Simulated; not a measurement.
# Cs₂NaScF₆: a superstructure and its bands

Cs₂NaScF₆ in the cubic space group Fm3̄m, a = 8.993 Å. Its primitive cell is twice as large as that of a simpler lattice with five atoms a cell, if the elements that take turns on its sites are counted as one. Left: every level that holds over 1.5 % of a small-cell state at that k, drawn alike. Right: the same levels with an area in proportion to that share. Calculated with the LDA functional (a plane-wave cutoff of 420 eV and 6 × 6 × 6 k-points). Zero is the highest filled state on the path. Labels are those of the small cell's zone, taken as ideal.

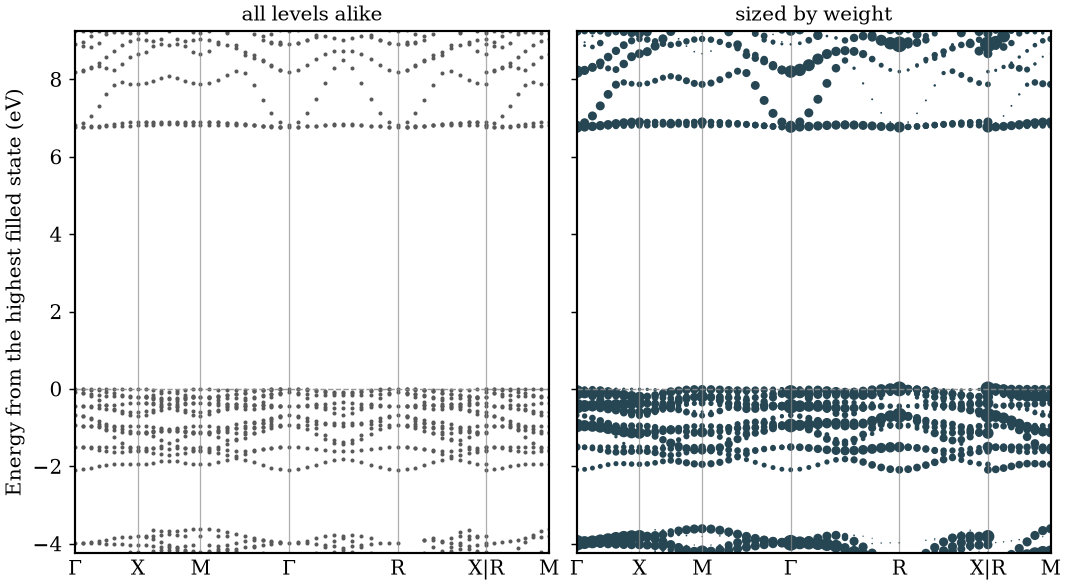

Between −4.2 eV and the highest filled state on the path, 53 % of the weight lies in levels that hold at least 0.8 of a state (levels at one energy counted together), and 16 % in levels under half. Some bands run through, others break up into pieces. The gap on this path is 6.77 eV.

Gaps from this functional are too small as a rule. At this cell the functional itself gives a pressure of −6 GPa. Spin–orbit coupling is left out. The run says nothing on whether this crystal structure is the stable one.

The run (SCF, states at listed k-points, bands and DOS, LDA, Cs2NaScF6, 10 atoms, k-mesh 6×6×6, cutoff 420 eV, dense mesh 8×8×8) took 10 s on 4 threads of Intel Xeon Platinum 8488C (Sapphire Rapids), shared host.
